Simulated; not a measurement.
# The crystal structure of HgS

HgS in the monoclinic space group C2/m; a = 7.079 Å, b = 3.880 Å, c = 6.586 Å and β = 104.5°. Cell and atoms were relaxed with PBEsol.

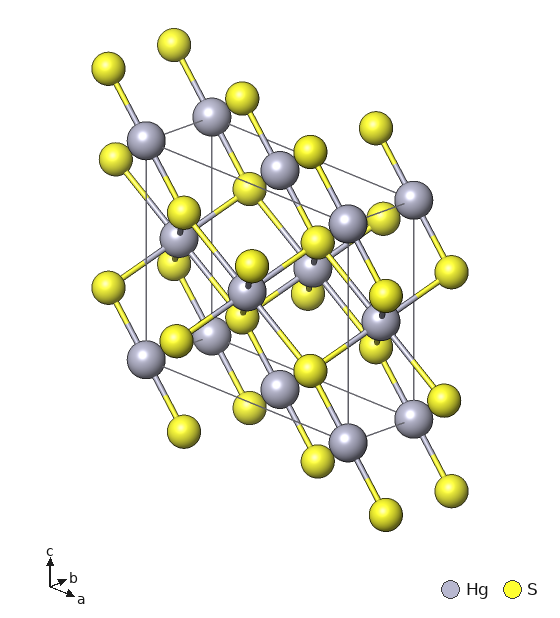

Thin lines mark the conventional cell. Atoms beyond the cell are drawn where they complete the neighbours of those inside.

Of the 4 Hg atoms in the cell, 2 have two S neighbours, 2.40 Å away, in a straight line. The other 2 have six S neighbours, four at 2.65 Å and two at 3.04 Å, at the corners of a distorted octahedron. Each S is bound to four Hg. Taken together, the bonds run through the whole crystal in three dimensions.

The conventional cell holds 4 formula units in 175.1 Å³, which makes a density of 8.83 g/cm³. Whether HgS takes this structure at room conditions isn't tested here.

The run (cell relaxation, PBEsol, HgS, 4 atoms, k-mesh 15×15×15, cutoff 420 eV) took 5.6 min on 4 threads of Arm Neoverse V1, shared host.
